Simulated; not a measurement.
**SiH (doublet): PBE, BLYP, r2SCAN, B97M-V, PBE0, B3LYP, wB97M-V, B2PLYP over vertical spin and charge gaps, def2-QZVPP**

How well do these functionals follow the top wave-function level for SiH (doublet) over vertical spin and charge gaps?

Computed with an electronic-structure code, Gaussian basis. Level: def2-QZVPP, all electrons in the functionals, frozen cores in the correlation of double hybrids and RPA.

The runs, in order: PBE, BLYP, r2SCAN, B97M-V, PBE0, B3LYP, wB97M-V, B2PLYP, at charge 0, doublet; charge 0, quartet; charge 1, singlet; charge 1, triplet.

2 further runs of the same task are left out: 2 set aside as unsound or not needed.

### 1 The system

The geometry is a PBE0/def2-TZVP stationary point (not a proven minimum).

2 atoms, charge 0, spin multiplicity 2.

Atoms are counted from 1 here; the program's logs count them from 0.

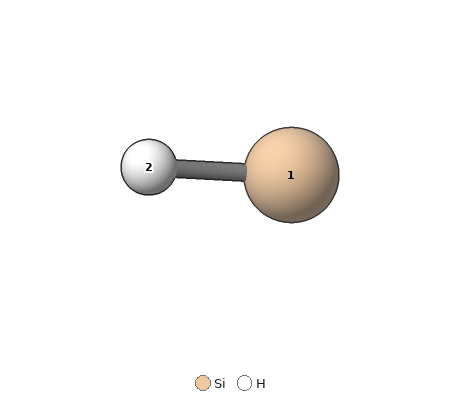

The structure; silicon light orange, hydrogen white; atoms are numbered from 1 in the order of the file.

Coordinates:

```
Si    0.0000    0.0000    0.0000
H     0.0000    0.0000    1.5317
```

No dispersion term is added; B97M-V, wB97M-V hold VV10 nonlocal correlation. B3LYP takes the VWN-RPA correlation.

The geometry shown and the zero of energy belong to the point charge 0, doublet. The yardstick, UCCSD(T), and other wave-function levels (R restricted, U unrestricted, valence and pair active spaces) come from earlier runs.

### 2 PBE, charge 0, doublet

The input, in.yaml:

```yaml
crystal:
  periodic: [false, false, false]
  atoms:
    - {symbol: Si, position_ang: [0.000000, 0.000000, 0.000000]}
    - {symbol: H, position_ang: [0.000000, 0.000000, 1.531705]}
basis:
  gaussian: {orbitals: "def2-QZVPP.json"}
magnetization: {spin_polarized: true, initial_magnetization: 1}
hamiltonian: {xc: {name: PBE}}
output: {orbitals: {seedname: orbitals}}
```

The run is started by

```bash
$ dft run in.yaml --threads 2 --pin off --events-out ev --progress --plain --max-ram 24576MiB --backend cuda --devices 0, --max-vram 18GiB
```

Log (excerpt; [...] marks lines left out):

```text
Functional definition: PBE
  name "PBE"
  cite "Perdew, Burke & Ernzerhof, Phys. Rev. Lett. 77, 3865 (1996) doi:10.1103/PhysRevLett.77.3865"
  parent pbe
[...]
419 factors; their error is unknown
[...]
mean field -7887.16138927 eV, -289.8478349457 hartree, gradient 3.2e-5 eV, S^2 0.755527; 2 other end points of the search recorded, 0 dependent functions left out
reference -7887.16142296 eV, -289.8478361839 hartree; 8, 7 occupied and 92, 93 virtual orbitals, 419 factors
Total energy: -7887.16142296 eV, -289.8478361839 hartree
```

It took 4.9 s on 1 × H100 (card shared with other runs) with 2 threads of AMD EPYC 7R13, shared host; peak host memory 0.76 GiB.

From the report: ⟨S²⟩ of the determinant 0.756 (pure doublet: 0.75).

### 3 PBE, charge 0, quartet

Changes to in.yaml since step 2:

```diff
@@ -7,3 +7,3 @@
   gaussian: {orbitals: "def2-QZVPP.json"}
-magnetization: {spin_polarized: true, initial_magnetization: 1}
+magnetization: {spin_polarized: true, initial_magnetization: 3}
 hamiltonian: {xc: {name: PBE}}
```

Same command.

Log (excerpt; [...] marks lines left out):

```text
Functional definition: PBE
  name "PBE"
  cite "Perdew, Burke & Ernzerhof, Phys. Rev. Lett. 77, 3865 (1996) doi:10.1103/PhysRevLett.77.3865"
  parent pbe
[...]
419 factors; their error is unknown
[...]
mean field -7885.55005073 eV, -289.7886193464 hartree, gradient 2.8e-5 eV, S^2 3.750983; 0 other end points of the search recorded, 0 dependent functions left out
reference -7885.55008772 eV, -289.7886207058 hartree; 9, 6 occupied and 91, 94 virtual orbitals, 419 factors
Total energy: -7885.55008772 eV, -289.7886207058 hartree
```

Wall time 4.4 s (1 × H100 (card shared with other runs) with 2 threads of AMD EPYC 7R13, shared host); peak host memory 0.75 GiB.

From the report: ⟨S²⟩ of the determinant 3.751 (pure quartet: 3.75).

From charge 0, doublet: +155.5 kJ/mol.

### 4 PBE, charge 1, singlet

Changes to in.yaml since step 3:

```diff
@@ -7,3 +7,4 @@
   gaussian: {orbitals: "def2-QZVPP.json"}
-magnetization: {spin_polarized: true, initial_magnetization: 3}
+total_charge: 1
+magnetization: {spin_polarized: true, initial_magnetization: 0}
 hamiltonian: {xc: {name: PBE}}
```

Same command.

Log (excerpt; [...] marks lines left out):

```text
Functional definition: PBE
  name "PBE"
  cite "Perdew, Burke & Ernzerhof, Phys. Rev. Lett. 77, 3865 (1996) doi:10.1103/PhysRevLett.77.3865"
  parent pbe
[...]
419 factors; their error is unknown
[...]
mean field -7879.11455980 eV, -289.5521194169 hartree, gradient 4.1e-5 eV, S^2 0.000000; 1 other end points of the search recorded, 0 dependent functions left out
reference -7879.11459313 eV, -289.5521206419 hartree; 7, 7 occupied and 93, 93 virtual orbitals, 419 factors
Total energy: -7879.11459313 eV, -289.5521206419 hartree
```

Wall time 10 s (1 × H100 (card shared with other runs) with 2 threads of AMD EPYC 7R13, shared host); peak host memory 0.75 GiB.

From the report: ⟨S²⟩ of the determinant 0.000 (pure singlet: 0.00).

From charge 0, doublet: +776.4 kJ/mol.

### 5 PBE, charge 1, triplet

Changes to in.yaml since step 4:

```diff
@@ -8,3 +8,3 @@
 total_charge: 1
-magnetization: {spin_polarized: true, initial_magnetization: 0}
+magnetization: {spin_polarized: true, initial_magnetization: 2}
 hamiltonian: {xc: {name: PBE}}
```

The command is unchanged.

Log (excerpt; [...] marks lines left out):

```text
Functional definition: PBE
  name "PBE"
  cite "Perdew, Burke & Ernzerhof, Phys. Rev. Lett. 77, 3865 (1996) doi:10.1103/PhysRevLett.77.3865"
  parent pbe
[...]
419 factors; their error is unknown
[...]
mean field -7877.10704885 eV, -289.4783447504 hartree, gradient 4.5e-6 eV, S^2 2.003654; 3 other end points of the search recorded, 0 dependent functions left out
reference -7877.10709034 eV, -289.4783462749 hartree; 8, 6 occupied and 92, 94 virtual orbitals, 419 factors
Total energy: -7877.10709034 eV, -289.4783462749 hartree
```

It took 7.5 s on 1 × H100 (card shared with other runs) with 2 threads of AMD EPYC 7R13, shared host; peak host memory 0.76 GiB.

From the report: ⟨S²⟩ of the determinant 2.004 (pure triplet: 2.00).

From charge 0, doublet: +970.1 kJ/mol.

### 6 BLYP, charge 0, doublet

The input, in.yaml:

```yaml
crystal:
  periodic: [false, false, false]
  atoms:
    - {symbol: Si, position_ang: [0.000000, 0.000000, 0.000000]}
    - {symbol: H, position_ang: [0.000000, 0.000000, 1.531705]}
basis:
  gaussian: {orbitals: "def2-QZVPP.json"}
magnetization: {spin_polarized: true, initial_magnetization: 1}
hamiltonian: {xc: {name: BLYP}}
```

The command is unchanged.

Log (excerpt; [...] marks lines left out):

```text
Functional definition: BLYP
  name "BLYP"
  cite "Becke, Phys. Rev. A 38, 3098 (1988) doi:10.1103/PhysRevA.38.3098"
  cite "Lee, Yang & Parr, Phys. Rev. B 37, 785 (1988) doi:10.1103/PhysRevB.37.785"
[...]
419 factors; their error is unknown
[...]
mean field -7891.44597804 eV, -290.0052906789 hartree, gradient 8.2e-5 eV, S^2 0.754063; 2 other end points of the search recorded, 0 dependent functions left out
reference -7891.44621230 eV, -290.0052992878 hartree; 8, 7 occupied and 92, 93 virtual orbitals, 419 factors
Total energy: -7891.44621230 eV, -290.0052992878 hartree
```

Wall time 6.5 s (1 × H100 (card shared with other runs) with 2 threads of AMD EPYC 7R13, shared host); peak host memory 0.75 GiB.

From the report: ⟨S²⟩ of the determinant 0.754 (pure doublet: 0.75).

### 7 BLYP, charge 0, quartet

Changes to in.yaml since step 6:

```diff
@@ -7,3 +7,3 @@
   gaussian: {orbitals: "def2-QZVPP.json"}
-magnetization: {spin_polarized: true, initial_magnetization: 1}
+magnetization: {spin_polarized: true, initial_magnetization: 3}
 hamiltonian: {xc: {name: BLYP}}
```

Launched as before.

Log (excerpt; [...] marks lines left out):

```text
Functional definition: BLYP
  name "BLYP"
  cite "Becke, Phys. Rev. A 38, 3098 (1988) doi:10.1103/PhysRevA.38.3098"
  cite "Lee, Yang & Parr, Phys. Rev. B 37, 785 (1988) doi:10.1103/PhysRevB.37.785"
[...]
419 factors; their error is unknown
[...]
mean field -7889.52105685 eV, -289.9345511297 hartree, gradient 3.5e-5 eV, S^2 3.751221; 0 other end points of the search recorded, 0 dependent functions left out
reference -7889.52129024 eV, -289.9345597066 hartree; 9, 6 occupied and 91, 94 virtual orbitals, 419 factors
Total energy: -7889.52129024 eV, -289.9345597066 hartree
```

Wall time 6 s (1 × H100 (card shared with other runs) with 2 threads of AMD EPYC 7R13, shared host); peak host memory 0.74 GiB.

From the report: ⟨S²⟩ of the determinant 3.751 (pure quartet: 3.75).

From charge 0, doublet: +185.7 kJ/mol.

### 8 BLYP, charge 1, singlet

Changes to in.yaml since step 7:

```diff
@@ -7,3 +7,4 @@
   gaussian: {orbitals: "def2-QZVPP.json"}
-magnetization: {spin_polarized: true, initial_magnetization: 3}
+total_charge: 1
+magnetization: {spin_polarized: true, initial_magnetization: 0}
 hamiltonian: {xc: {name: BLYP}}
```

The command is unchanged.

Log (excerpt; [...] marks lines left out):

```text
Functional definition: BLYP
  name "BLYP"
  cite "Becke, Phys. Rev. A 38, 3098 (1988) doi:10.1103/PhysRevA.38.3098"
  cite "Lee, Yang & Parr, Phys. Rev. B 37, 785 (1988) doi:10.1103/PhysRevB.37.785"
[...]
419 factors; their error is unknown
[...]
mean field -7883.60829780 eV, -289.7172612423 hartree, gradient 2.4e-5 eV, S^2 0.000000; 1 other end points of the search recorded, 0 dependent functions left out
reference -7883.60853737 eV, -289.7172700467 hartree; 7, 7 occupied and 93, 93 virtual orbitals, 419 factors
Total energy: -7883.60853737 eV, -289.7172700467 hartree
```

Run time: 8 s. Hardware: 1 × H100 (card shared with other runs) with 2 threads of AMD EPYC 7R13, shared host; peak host memory 0.75 GiB.

From the report: ⟨S²⟩ of the determinant 0.000 (pure singlet: 0.00).

From charge 0, doublet: +756.2 kJ/mol.

### 9 BLYP, charge 1, triplet

Changes to in.yaml since step 8:

```diff
@@ -8,3 +8,3 @@
 total_charge: 1
-magnetization: {spin_polarized: true, initial_magnetization: 0}
+magnetization: {spin_polarized: true, initial_magnetization: 2}
 hamiltonian: {xc: {name: BLYP}}
```

Launched as before.

Log (excerpt; [...] marks lines left out):

```text
Functional definition: BLYP
  name "BLYP"
  cite "Becke, Phys. Rev. A 38, 3098 (1988) doi:10.1103/PhysRevA.38.3098"
  cite "Lee, Yang & Parr, Phys. Rev. B 37, 785 (1988) doi:10.1103/PhysRevB.37.785"
[...]
419 factors; their error is unknown
[...]
mean field -7881.41181568 eV, -289.6365420134 hartree, gradient 8.4e-6 eV, S^2 2.003692; 3 other end points of the search recorded, 0 dependent functions left out
reference -7881.41206200 eV, -289.6365510656 hartree; 8, 6 occupied and 92, 94 virtual orbitals, 419 factors
Total energy: -7881.41206200 eV, -289.6365510656 hartree
```

Run time: 7 s. Hardware: 1 × H100 (card shared with other runs) with 2 threads of AMD EPYC 7R13, shared host; peak host memory 0.75 GiB.

From the report: ⟨S²⟩ of the determinant 2.004 (pure triplet: 2.00).

From charge 0, doublet: +968.1 kJ/mol.

### 10 r2SCAN, charge 0, doublet

The input, in.yaml:

```yaml
crystal:
  periodic: [false, false, false]
  atoms:
    - {symbol: Si, position_ang: [0.000000, 0.000000, 0.000000]}
    - {symbol: H, position_ang: [0.000000, 0.000000, 1.531705]}
basis:
  gaussian: {orbitals: "def2-QZVPP.json"}
magnetization: {spin_polarized: true, initial_magnetization: 1}
hamiltonian: {xc: {name: r2SCAN}}
```

The command is unchanged.

Log (excerpt; [...] marks lines left out):

```text
Functional definition: r2SCAN
  name "r2SCAN"
  cite "Furness, Kaplan, Ning, Perdew & Sun, J. Phys. Chem. Lett. 11, 8208 (2020) doi:10.1021/acs.jpclett.0c02405"
  cite "Furness, Kaplan, Ning, Perdew & Sun, J. Phys. Chem. Lett. 11, 9248 (2020) doi:10.1021/acs.jpclett.0c03077"
  parent r2scan
[...]
419 factors; their error is unknown
[...]
mean field -7890.38172463 eV, -289.9661800875 hartree, gradient 2.3e-5 eV, S^2 0.761303; 4 other end points of the search recorded, 0 dependent functions left out
reference -7890.38173943 eV, -289.9661806312 hartree; 8, 7 occupied and 92, 93 virtual orbitals, 419 factors
Total energy: -7890.38173943 eV, -289.9661806312 hartree
```

Wall time 12 s (1 × H100 (card shared with other runs) with 2 threads of AMD EPYC 7R13, shared host); peak host memory 0.77 GiB.

From the report: ⟨S²⟩ of the determinant 0.761 (pure doublet: 0.75).

### 11 r2SCAN, charge 0, quartet

Changes to in.yaml since step 10:

```diff
@@ -7,3 +7,3 @@
   gaussian: {orbitals: "def2-QZVPP.json"}
-magnetization: {spin_polarized: true, initial_magnetization: 1}
+magnetization: {spin_polarized: true, initial_magnetization: 3}
 hamiltonian: {xc: {name: r2SCAN}}
```

The command is unchanged.

Log (excerpt; [...] marks lines left out):

```text
Functional definition: r2SCAN
  name "r2SCAN"
  cite "Furness, Kaplan, Ning, Perdew & Sun, J. Phys. Chem. Lett. 11, 8208 (2020) doi:10.1021/acs.jpclett.0c02405"
  cite "Furness, Kaplan, Ning, Perdew & Sun, J. Phys. Chem. Lett. 11, 9248 (2020) doi:10.1021/acs.jpclett.0c03077"
  parent r2scan
[...]
419 factors; their error is unknown
[...]
mean field -7888.99428808 eV, -289.9151927344 hartree, gradient 1.7e-5 eV, S^2 3.751728; 0 other end points of the search recorded, 0 dependent functions left out
reference -7888.99430375 eV, -289.9151933103 hartree; 9, 6 occupied and 91, 94 virtual orbitals, 419 factors
Total energy: -7888.99430375 eV, -289.9151933103 hartree
```

It took 10 s on 1 × H100 (card shared with other runs) with 2 threads of AMD EPYC 7R13, shared host; peak host memory 0.76 GiB.

From the report: ⟨S²⟩ of the determinant 3.752 (pure quartet: 3.75).

From charge 0, doublet: +133.9 kJ/mol.

### 12 r2SCAN, charge 1, singlet

Changes to in.yaml since step 11:

```diff
@@ -7,3 +7,4 @@
   gaussian: {orbitals: "def2-QZVPP.json"}
-magnetization: {spin_polarized: true, initial_magnetization: 3}
+total_charge: 1
+magnetization: {spin_polarized: true, initial_magnetization: 0}
 hamiltonian: {xc: {name: r2SCAN}}
```

Launched as before.

Log (excerpt; [...] marks lines left out):

```text
Functional definition: r2SCAN
  name "r2SCAN"
  cite "Furness, Kaplan, Ning, Perdew & Sun, J. Phys. Chem. Lett. 11, 8208 (2020) doi:10.1021/acs.jpclett.0c02405"
  cite "Furness, Kaplan, Ning, Perdew & Sun, J. Phys. Chem. Lett. 11, 9248 (2020) doi:10.1021/acs.jpclett.0c03077"
  parent r2scan
[...]
419 factors; their error is unknown
[...]
mean field -7882.18202583 eV, -289.6648467144 hartree, gradient 1.6e-5 eV, S^2 0.000000; 1 other end points of the search recorded, 0 dependent functions left out
reference -7882.18203810 eV, -289.6648471654 hartree; 7, 7 occupied and 93, 93 virtual orbitals, 419 factors
Total energy: -7882.18203810 eV, -289.6648471654 hartree
```

Wall time 10 s (1 × H100 (card shared with other runs) with 2 threads of AMD EPYC 7R13, shared host); peak host memory 0.77 GiB.

From the report: ⟨S²⟩ of the determinant 0.000 (pure singlet: 0.00).

From charge 0, doublet: +791.2 kJ/mol.

### 13 r2SCAN, charge 1, triplet

Changes to in.yaml since step 12:

```diff
@@ -8,3 +8,3 @@
 total_charge: 1
-magnetization: {spin_polarized: true, initial_magnetization: 0}
+magnetization: {spin_polarized: true, initial_magnetization: 2}
 hamiltonian: {xc: {name: r2SCAN}}
```

Same command.

Log (excerpt; [...] marks lines left out):

```text
Functional definition: r2SCAN
  name "r2SCAN"
  cite "Furness, Kaplan, Ning, Perdew & Sun, J. Phys. Chem. Lett. 11, 8208 (2020) doi:10.1021/acs.jpclett.0c02405"
  cite "Furness, Kaplan, Ning, Perdew & Sun, J. Phys. Chem. Lett. 11, 9248 (2020) doi:10.1021/acs.jpclett.0c03077"
  parent r2scan
[...]
419 factors; their error is unknown
[...]
mean field -7880.41258929 eV, -289.5998211209 hartree, gradient 5.1e-5 eV, S^2 2.008144; 2 other end points of the search recorded, 0 dependent functions left out
reference -7880.41260451 eV, -289.5998216802 hartree; 8, 6 occupied and 92, 94 virtual orbitals, 419 factors
Total energy: -7880.41260451 eV, -289.5998216802 hartree
```

Wall time 6 s (1 × H100 (card shared with other runs) with 2 threads of AMD EPYC 7R13, shared host); peak host memory 0.76 GiB.

From the report: ⟨S²⟩ of the determinant 2.008 (pure triplet: 2.00).

From charge 0, doublet: +961.9 kJ/mol.

(Continued in part 2 of 3.)
